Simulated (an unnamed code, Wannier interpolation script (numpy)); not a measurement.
# Strain and the Hall conductivities of MgCd

How sensitive is the Hall response of MgCd to the lattice?

Method: PBEsol, plane waves, spinors with spin–orbit coupling; Wannier interpolation on the unnamed code's states.

## (1) The starting structure

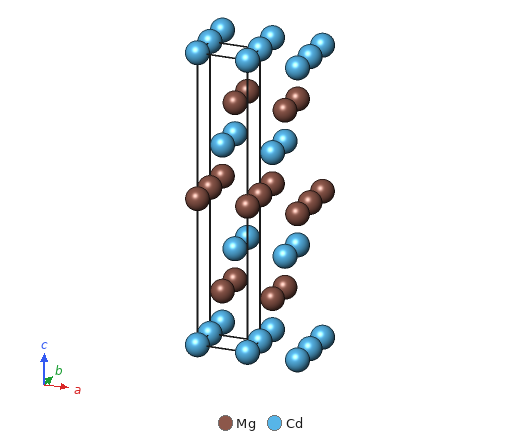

The starting structure, seen from a free direction (magnesium brown, cadmium blue). 2×2×1 cells are drawn. This picture shows the conventional cell, with its axes. Some periodic images of atoms are drawn too.

The cell is taken from the Materials Project. The cell comes from a database of computed structures and need not be a phase that has been made.

## (2) Self-consistent run, the unnamed code

A spin Hall current needs spin–orbit coupling here, so the states are spinors from the start. The run fixes the density and the energy scale for the windows of the Wannier step. A path through the zone is solved too, as a test for the model.

input.yaml

```yaml
crystal:
  lattice:
    - [1.6124705897, 0.930960329, 4.8171001975]
    - [-1.6124705897, 0.930960329, 4.8171001975]
    - [0.0, -1.8619206581, 4.8171001975]
  atoms:
    - { symbol: Mg, position: [0.5, 0.5, 0.5] }
    - { symbol: Cd, position: [0.0, 0.0, 0.0] }
kpoints:
  mp_grid: { grid: [8, 8, 8] }
  band_path:
    path:
      - [0.0, 0.0, 0.0]
      - [0.5, 0.5, 0.5]
      - [0.8084333113, 0.1915666887, 0.5]
      - [0.5, -0.1915666887, 0.1915666887]
      - [0.5, 0.0, 0.0]
      - [0.0, 0.0, 0.0]
    npoints: 15
scf:
  occupations: { method: fermi_dirac, width: 0.05 }
  n_extra_bands: 14
  max_iter: 120
hamiltonian:
  xc: pbesol
magnetization:
  noncollinear: true
  spin_orbit: true
output:
  write_bands: true
  eigenvalues: true
checkpoint:
  write: ck
```

On the command line:

```bash
dft run input.yaml --threads 4 --pin off --max-ram 9216MiB --backend cpu --events-out ev --progress --plain --runs-dir out
```

Numbers of over 12 decimals in the logs are rounded to 6 here.

The program printed:

```text
[...]
k-point 0: bands = [... 26 lower, 2.1393, 2.1393, 8.6605, 8.6605, 10.0059, 10.0059, 21.3388, 21.3388, ... 10 higher]
  k-point 1: bands = [... 26 lower, 2.4725, 2.4725, 8.8301, 8.8301, 10.4828, 10.4828, 18.0737, 18.0737, ... 10 higher]
  k-point 2: bands = [... 26 lower, 3.5182, 3.5182, 9.4058, 9.4058, 11.7361, 11.7361, 14.2858, 14.2858, ... 10 higher]
  k-point 64: bands = [... 26 lower, 3.4972, 3.4972, 4.4799, 4.4799, 16.4815, 16.4815, 18.4578, 18.4578, ... 10 higher]
[key lines of the parts left out:]
SCF converged after 8 iterations
Magnetization: |M| = 0.0000 μB,  M = (+0.0000, +0.0000, +0.0000) μB
Free energy (F): -10098.944134 eV
Fermi energy:    10.196497 eV
```

Run time: 5.6 s. Hardware: 4 threads of Intel Xeon Platinum 8488C (Sapphire Rapids), shared host; peak memory 0.59 GiB.

Read from the output:

| Quantity | Value |
| --- | --- |
| Fermi energy | 10.20 eV |

The run, held to time reversal, converged; its Fermi energy lies at 10.20 eV on this program's zero.

## (3) The Wannier set

Hall sums need up to millions of k-points, far too many to solve directly. Wannier functions carry the Hamiltonian from a coarse mesh to any point. States in the frozen window are kept exactly on the mesh, and the wide outer window gives the s and p orbitals states to project on.

Trial orbitals: Mg 3s, Mg 3p, Cd 5s, Cd 5p and Cd 4d (26 spinor functions). The windows are counted from the Fermi energy of the run before: outer to 32.0 eV above it, frozen to 3.0 eV.

input.yaml, the sections that differ from step 2:

```yaml
kpoints:
  mp_grid: { grid: [8, 8, 8] }
checkpoint:
  read: ck
output:
  wannier:
    kmesh: [5, 5, 5]
    projections:
      - { species: Mg, l: s, shell: 3 }
      - { species: Mg, l: p, shell: 3 }
      - { species: Cd, l: s, shell: 5 }
      - { species: Cd, l: p, shell: 5 }
      - { species: Cd, l: d, shell: 4 }
    seedname: w
    disentanglement: { window: [0.63, 42.18], frozen_window: [0.63, 13.2] }
# crystal, scf, hamiltonian, magnetization: as in step 2
```

The program printed:

```text
[...]
Mg: the file doesn't list 3p, so it is added from the neutral free atom; the dataset's partial waves leave at most 1.8e-2 of an orbital's norm unspanned inside its sphere
Cd: the file doesn't list 5p, so it is added from the neutral free atom; the dataset's partial waves leave at most 1.4e-2 of an orbital's norm unspanned inside its sphere
[...]
k-point 0: bands = [... 26 lower, 2.1393, 2.1393, 8.6605, 8.6605, 10.0059, 10.0059, 21.3388, 21.3388, ... 10 higher]
  k-point 1: bands = [... 26 lower, 2.4725, 2.4725, 8.8301, 8.8301, 10.4828, 10.4828, 18.0737, 18.0737, ... 10 higher]
  k-point 2: bands = [... 26 lower, 3.5182, 3.5182, 9.4058, 9.4058, 11.7361, 11.7361, 14.2858, 14.2858, ... 10 higher]
  k-point 64: bands = [... 26 lower, 3.4972, 3.4972, 4.4799, 4.4799, 16.4815, 16.4815, 18.4578, 18.4578, ... 10 higher]
[key lines of the parts left out:]
SCF converged after 2 iterations
Magnetization: |M| = 0.0000 μB,  M = (+0.0000, +0.0000, +0.0000) μB
Free energy (F): -10098.944134 eV
Fermi energy:    10.196499 eV
```

It took 15 s on 4 threads; peak memory 0.9 GiB; 43 s of CPU time.

The run warns that some states missed the solver's threshold; the test on the path below shows whether that reached the model.

The run wrote the overlaps, projections and energies for the next step.

## (4) Interpolation on dense meshes

Now the model is summed over the zone. Several meshes show the convergence; the finer ones use the symmetry of the state to skip equivalent points.

A script picks the subspace from the projections, lowers the spread by a short descent, and takes spin and orbital operators from the orthonormalised projections. Pairs of states closer than 0.02 eV are damped in the spin and orbital sums (the key broadening serves the optics alone). Meshes are rounded to multiples of the Wannier mesh, and the results are averaged over the point group, which imposes its zeros and equalities. The tops of the windows are set anew from the energies on the Wannier mesh. The key l_leaves_out drops the listed p shells from the orbital operator. 

berry.in

```
seed = w
model = projections
fermi_energy = 10.19650
temperature = 300
threads = 4
electrons = 14
meshes = 25 25 25  50 50 50  75 75 75
reduce_mesh = true
outer_window = 0.63 41.34
frozen_window = 0.63 13.20
subspace_iterations = 15
spread_steps = 150
start = atomic
l_leaves_out = 2 4  # p shells of the metals
broadening = 0.2
bands_file = bands.tsv
path = 0 0 0  0.5 0.5 0.5  0.80843331 0.19156669 0.5  0.5 -0.19156669 0.19156669  0.5 -0 -0  0 0 0
check_window = 1.5
```

On the command line:

```bash
python berry.py berry.in
```

The program printed:

```text
Wannier interpolation of Berry-phase quantities

 bands 82, functions 26, k-points 125 (5 5 5), neighbours 8
 states in the outer window: 56 to 64; frozen: 14 to 20
 subspace: Omega_I = 25.1330 A^2 after 15 iterations; least singular value of the projections 1.31e-01; spread descent 44 steps; share on the trial orbitals 0.9892
 total spread 40.9667 A^2
   n      centre (A)                     spread (A^2)
   1    0.0000    0.0000    7.2257     2.3410
   2    0.0000    0.0000    7.2257     2.3410
   3    0.0000    0.0000    7.2257     2.0145
   4    0.0000    0.0000    7.2257     2.0145
   5    0.0000    0.0000    7.2257     2.2399
   6    0.0000    0.0000    7.2257     2.2399
[...]
sums are averaged over 24 operations of the point group (12 with time reversal)
 Fermi level of the model for 14 electrons at 300 K: 10.0887 eV (-108 meV from the typed one)

 bands on the path within 1.5 eV of the Fermi level: miss against the run's own, r.m.s. 113.4 meV, largest 298 meV (478 levels)
 model ready after 13 s

 anomalous Hall conductivity at the Fermi level (S/cm)
   mesh            T = 0: yz          zx          xy    |  T: yz          zx          xy       seconds   points summed
   25   25   25          0.0         0.0         0.0  |         0.0         0.0         0.0       5.9     15625
   50   50   50          0.0         0.0         0.0  |         0.0         0.0         0.0       6.4     14500
   75   75   75          0.0         0.0         0.0  |         0.0         0.0         0.0      17.3     43000
 mesh 25 25 25: spin Hall z:xy x:yz y:zx     -32.4     158.5     149.6; orbital     -60.4      74.0    -111.1; Nernst   0.000   0.000   0.000
 mesh 50 50 50: spin Hall z:xy x:yz y:zx     -37.1     181.2     171.3; orbital     -53.3      67.4    -113.6; Nernst   0.000   0.000   0.000
 mesh 75 75 75: spin Hall z:xy x:yz y:zx     -35.8     181.4     171.4; orbital     -53.2      69.0    -114.4; Nernst   0.000   0.000   0.000
 largest part removed by the averaging on the shifted mesh 25 25 25 (noise of model and mesh): ahc 0, shc 34, ohc 5

 at the Fermi level, T = 300 K: states below 13.999, density of states 0.781 /eV a cell
[...]
plasma energies xx yy zz (eV):    9.252    9.252    8.297
[...]
spin Hall conductivity ((hbar/e) S/cm); rows current, columns field
   x        -9.9        0.0        0.0
             0.0        9.9      181.4
             0.0     -171.4        0.0
   y         0.0        9.9     -181.4
             9.9        0.0        0.0
           171.4        0.0        0.0
   z         0.0      -35.8        0.0
            35.8        0.0        0.0
             0.0        0.0        0.0
 orbital (atom-centred) Hall conductivity ((hbar/e) S/cm); rows current, columns field
   x        -3.4        0.0        0.0
             0.0        3.4       69.0
             0.0      114.4        0.0
   y         0.0        3.4      -69.0
             3.4        0.0        0.0
          -114.4        0.0        0.0
   z         0.0      -53.2        0.0
            53.2        0.0        0.0
             0.0        0.0        0.0
[...]
done after 42 s
```

Elapsed: 43 s, on 4 threads; peak memory 0.55 GiB; 2.2 min of CPU time.

The model misses the run's bands near the Fermi energy by more than 50 meV r.m.s. or 400 meV, so its sums are not taken as properties.

Read from the output:

* least singular value of the projections: 0.1313
* miss along the path near the Fermi energy, r.m.s.: 0.1134 eV
* miss along the path near the Fermi energy, largest: 0.2981 eV

## (5) SCF on spinors, the unnamed code

The cell is changed (axial strain -0.040, counted from the unstrained cell), and the chain is run anew.

The cell differs from the one that the last finished run ended in (a 5.164 → 5.000 Å, b 5.164 → 5.000 Å, c 5.164 → 5.000 Å, α 36.4 → 38.4°, β 36.4 → 38.4°, γ 36.4 → 38.4°).

input.yaml, the sections that differ from step 3:

```yaml
crystal:
  lattice:
    - [1.6457209, 0.95015741, 4.62441619]
    - [-1.6457209, 0.95015741, 4.62441619]
    - [0.0, -1.90031481, 4.62441619]
  atoms:
    - { symbol: Mg, position: [0.5, 0.5, 0.5] }
    - { symbol: Cd, position: [0.0, 0.0, 0.0] }
kpoints:
  mp_grid: { grid: [8, 8, 8] }
  band_path:
    path:
      - [0.0, 0.0, 0.0]
      - [0.5, 0.5, 0.5]
      - [0.8051893196, 0.1948106804, 0.5]
      - [0.4999999997, -0.1948106799, 0.1948106801]
      - [0.5000000002, 6.0e-10, 1.0e-10]
      - [0.0, 0.0, 0.0]
    npoints: 15
output:
  write_bands: true
  eigenvalues: true
checkpoint:
  write: ck
# scf, hamiltonian, magnetization: as in step 3
```

On the command line:

```bash
dft run input.yaml --threads 4 --pin off --max-ram 9216MiB --backend cpu --events-out ev --progress --plain --runs-dir out
```

The program printed:

```text
[...]
Crystal: 2 atoms, lattice volume = 43.387 Å³
Basis set: ecut = 420 eV, 879 PW (Γ), FFT grids on a1−a3, a2−a3, a3
Bands: 44, of which v1, the nominal top of the filled ones, is band 30 counted from 1 (29 counted from 0)
Symmetry: 12 space group operations + 12 with time reversal
[...]
k-points: 65 of 512
[...]
k-point 0: bands = [... 26 lower, 2.1378, 2.1378, 9.0845, 9.0845, 10.7445, 10.7445, 20.5386, 20.5386, ... 10 higher]
  k-point 1: bands = [... 26 lower, 2.4636, 2.4636, 9.2432, 9.2432, 11.1988, 11.1988, 17.5547, 17.5547, ... 10 higher]
  k-point 2: bands = [... 26 lower, 3.4740, 3.4740, 9.7720, 9.7720, 12.3498, 12.3498, 13.9405, 13.9405, ... 10 higher]
  k-point 64: bands = [... 26 lower, 3.6398, 3.6398, 4.6080, 4.6080, 17.4703, 17.4703, 19.7194, 19.7194, ... 10 higher]
[key lines of the parts left out:]
SCF converged after 8 iterations
Magnetization: |M| = 0.0000 μB,  M = (+0.0000, +0.0000, +0.0000) μB
Free energy (F): -10098.920886 eV
Fermi energy:    10.166834 eV
```

Elapsed: 5.3 s, on 4 threads; peak memory 0.59 GiB; 19 s of CPU time.

Read from the output:

```yaml
fermi_energy: 10.17 eV
```

The run, held to time reversal, converged; its Fermi energy lies at 10.17 eV on this program's zero.

## (6) Wannier functions

The Wannier step is made anew for this run.

Trial orbitals: Mg 3s, Mg 3p, Cd 5s, Cd 5p and Cd 4d (26 spinor functions). The windows are counted from the Fermi energy of the run before: outer to 32.0 eV above it, frozen to 3.0 eV.

input.yaml, the sections that differ from step 5:

```yaml
kpoints:
  mp_grid: { grid: [8, 8, 8] }
checkpoint:
  read: ck
output:
  wannier:
    kmesh: [5, 5, 5]
    projections:
      - { species: Mg, l: s, shell: 3 }
      - { species: Mg, l: p, shell: 3 }
      - { species: Cd, l: s, shell: 5 }
      - { species: Cd, l: p, shell: 5 }
      - { species: Cd, l: d, shell: 4 }
    seedname: w
    disentanglement: { window: [0.65, 42.15], frozen_window: [0.65, 13.17] }
# crystal, scf, hamiltonian, magnetization: as in step 5
```

The program printed:

```text
[...]
Crystal: 2 atoms, lattice volume = 43.387 Å³
Basis set: ecut = 420 eV, 879 PW (Γ), FFT grids on a1−a3, a2−a3, a3
Bands: 44, of which v1, the nominal top of the filled ones, is band 30 counted from 1 (29 counted from 0)
Symmetry: 12 space group operations + 12 with time reversal
[...]
k-points: 65 of 512
[...]
k-point 0: bands = [... 26 lower, 2.1378, 2.1378, 9.0845, 9.0845, 10.7445, 10.7445, 20.5386, 20.5386, ... 10 higher]
  k-point 1: bands = [... 26 lower, 2.4636, 2.4636, 9.2432, 9.2432, 11.1988, 11.1988, 17.5547, 17.5547, ... 10 higher]
  k-point 2: bands = [... 26 lower, 3.4740, 3.4740, 9.7720, 9.7720, 12.3498, 12.3498, 13.9405, 13.9405, ... 10 higher]
  k-point 64: bands = [... 26 lower, 3.6398, 3.6398, 4.6080, 4.6080, 17.4703, 17.4703, 19.7194, 19.7194, ... 10 higher]
[key lines of the parts left out:]
SCF converged after 2 iterations
Magnetization: |M| = 0.0000 μB,  M = (+0.0000, +0.0000, +0.0000) μB
Free energy (F): -10098.920886 eV
Fermi energy:    10.166837 eV
```

The job ended after 15 s (4 threads; peak memory 0.89 GiB).

The run warns that some states missed the solver's threshold; the test on the path below shows whether that reached the model.

The run wrote the overlaps, projections and energies for the next step.

## (7) Interpolation on dense meshes

The script again builds its own model from the overlaps and sums it.

berry.in

```
seed = w
model = projections
fermi_energy = 10.16683
temperature = 300
threads = 4
electrons = 14
meshes = 25 25 25  50 50 50  75 75 75
reduce_mesh = true
outer_window = 0.65 41.33
frozen_window = 0.65 13.17
subspace_iterations = 15
spread_steps = 150
start = atomic
broadening = 0.1
bands_file = bands.tsv
path = 0 0 0  0.5 0.5 0.5  0.80518932 0.19481068 0.5  0.5 -0.19481068 0.19481068  0.5 6e-10 1e-10  0 0 0
check_window = 1.5
```

On the command line:

```bash
python berry.py berry.in
```

The program printed:

```text
Wannier interpolation of Berry-phase quantities

 bands 82, functions 26, k-points 125 (5 5 5), neighbours 8
 states in the outer window: 56 to 64; frozen: 14 to 20
 subspace: Omega_I = 25.4774 A^2 after 15 iterations; least singular value of the projections 1.20e-01; spread descent 43 steps; share on the trial orbitals 0.9891
 total spread 41.3896 A^2
   n      centre (A)                     spread (A^2)
   1    0.0000    0.0000    6.9366     2.3463
   2    0.0000    0.0000    6.9366     2.3463
   3    0.0000    0.0000    6.9366     2.1017
   4    0.0000    0.0000    6.9366     2.1017
   5    0.0000    0.0000    6.9366     2.2712
   6    0.0000    0.0000    6.9366     2.2712
[...]
sums are averaged over 24 operations of the point group (12 with time reversal)
 Fermi level of the model for 14 electrons at 300 K: 10.0452 eV (-122 meV from the typed one)

 bands on the path within 1.5 eV of the Fermi level: miss against the run's own, r.m.s. 126.1 meV, largest 340 meV (470 levels)
 model ready after 12 s

 anomalous Hall conductivity at the Fermi level (S/cm)
   mesh            T = 0: yz          zx          xy    |  T: yz          zx          xy       seconds   points summed
   25   25   25          0.0         0.0         0.0  |         0.0         0.0         0.0       7.8     15625
   50   50   50          0.0         0.0         0.0  |         0.0         0.0         0.0       6.9     14500
   75   75   75          0.0         0.0         0.0  |         0.0         0.0         0.0      15.7     43000
 mesh 25 25 25: spin Hall z:xy x:yz y:zx     -44.7     187.5     173.5; orbital     -87.5     111.6     186.4; Nernst   0.000   0.000   0.000
 mesh 50 50 50: spin Hall z:xy x:yz y:zx     -43.5     178.9     165.8; orbital    -167.9     124.4     320.0; Nernst   0.000   0.000   0.000
 mesh 75 75 75: spin Hall z:xy x:yz y:zx     -43.7     190.3     176.4; orbital    -129.6     118.1     272.1; Nernst   0.000   0.000   0.000
 largest part removed by the averaging on the shifted mesh 25 25 25 (noise of model and mesh): ahc 0, shc 35, ohc 48

 at the Fermi level, T = 300 K: states below 14.000, density of states 0.810 /eV a cell
[...]
plasma energies xx yy zz (eV):    9.230    9.230    8.520
[...]
spin Hall conductivity ((hbar/e) S/cm); rows current, columns field
   x        -8.5        0.0        0.0
             0.0        8.5      190.3
             0.0     -176.4        0.0
   y         0.0        8.5     -190.3
             8.5        0.0        0.0
           176.4        0.0        0.0
   z         0.0      -43.7        0.0
            43.7        0.0        0.0
             0.0        0.0        0.0
 orbital (atom-centred) Hall conductivity ((hbar/e) S/cm); rows current, columns field
   x        49.6        0.0        0.0
             0.0      -49.6      118.1
             0.0     -272.1        0.0
   y         0.0      -49.6     -118.1
           -49.6        0.0        0.0
           272.1        0.0        0.0
   z         0.0     -129.6        0.0
           129.6        0.0        0.0
             0.0        0.0        0.0
[...]
done after 43 s
```

It took 43 s on 4 threads; peak memory 0.55 GiB.

The model misses the run's bands near the Fermi energy by more than 50 meV r.m.s. or 400 meV, so its sums are not taken as properties.

Read from the output:

```yaml
least_singular_value_of_the_projections: 0.1199
miss_along_the_path_near_the_fermi_energy_r_m_s: 0.1261 eV
miss_along_the_path_near_the_fermi_energy_largest: 0.3396 eV
```

## (8) SCF on spinors, the unnamed code

The cell is changed (volume strain -0.060, counted from the unstrained cell), and the chain is run anew.

The cell differs from the one that the last finished run ended in (a 5.000 → 5.059 Å, b 5.000 → 5.059 Å, c 5.000 → 5.059 Å, α 38.4 → 36.4°, β 38.4 → 36.4°, γ 38.4 → 36.4°).

input.yaml, the sections that differ from step 6:

```yaml
crystal:
  lattice:
    - [1.57955379, 0.91195581, 4.71876444]
    - [-1.57955379, 0.91195581, 4.71876444]
    - [0.0, -1.82391161, 4.71876444]
  atoms:
    - { symbol: Mg, position: [0.5, 0.5, 0.5] }
    - { symbol: Cd, position: [0.0, 0.0, 0.0] }
kpoints:
  mp_grid: { grid: [8, 8, 8] }
  band_path:
    path:
      - [0.0, 0.0, 0.0]
      - [0.5, 0.5, 0.5]
      - [0.8084333113, 0.1915666887, 0.5]
      - [0.4999999998, -0.1915666886, 0.1915666886]
      - [0.5000000003, 4.0e-10, 2.0e-10]
      - [0.0, 0.0, 0.0]
    npoints: 15
output:
  write_bands: true
  eigenvalues: true
checkpoint:
  write: ck
# scf, hamiltonian, magnetization: as in step 6
```

On the command line:

```bash
dft run input.yaml --threads 4 --pin off --max-ram 9216MiB --backend cpu --events-out ev --progress --plain --runs-dir out
```

The program printed:

```text
[...]
Crystal: 2 atoms, lattice volume = 40.784 Å³
Basis set: ecut = 420 eV, 801 PW (Γ), FFT grids on a1−a3, a2−a3, a3
Bands: 44, of which v1, the nominal top of the filled ones, is band 30 counted from 1 (29 counted from 0)
Symmetry: 12 space group operations + 12 with time reversal
[...]
k-points: 65 of 512
[...]
k-point 0: bands = [... 26 lower, 2.6705, 2.6705, 9.3913, 9.3913, 10.9699, 10.9699, 22.7520, 22.7520, ... 10 higher]
  k-point 1: bands = [... 26 lower, 2.9848, 2.9848, 9.5971, 9.5971, 11.4388, 11.4388, 19.2591, 19.2591, ... 10 higher]
  k-point 2: bands = [... 26 lower, 4.0849, 4.0849, 10.2315, 10.2315, 12.6918, 12.6918, 15.3560, 15.3560, ... 10 higher]
  k-point 64: bands = [... 26 lower, 4.0761, 4.0761, 5.0935, 5.0935, 17.5108, 17.5108, 19.7549, 19.7549, ... 10 higher]
[key lines of the parts left out:]
SCF converged after 9 iterations
Magnetization: |M| = 0.0000 μB,  M = (+0.0000, +0.0000, +0.0000) μB
Free energy (F): -10098.936395 eV
Fermi energy:    11.046625 eV
```

Elapsed: 5.4 s, on 4 threads; peak memory 0.58 GiB; 19 s of CPU time.

This step gave:

| Item | Value |
| --- | --- |
| Fermi energy | 11.05 eV |

The run, held to time reversal, converged; its Fermi energy lies at 11.05 eV on this program's zero.

(Continued in part 2 of 2.)

[Logs and program files are shortened in this print: banners, set-up blocks, solver, clock and traceback lines can be left out without a mark of their own.]

[Logs are printed without paths, hosts, clocks, repeated set-up lines and the standing remarks that a program may print on its own settings, such as how far it seeks lower states.]

[Hosts, paths, dates, database ids (printed as entryN), source tags and the programs' standing remarks are cut or masked in the printed files.]

[Where a cell is said to come from a database of computed structures, the database is the Materials Project.]

[Lattice constants of own cells that a recipe calls measured were typed without a cited source.]
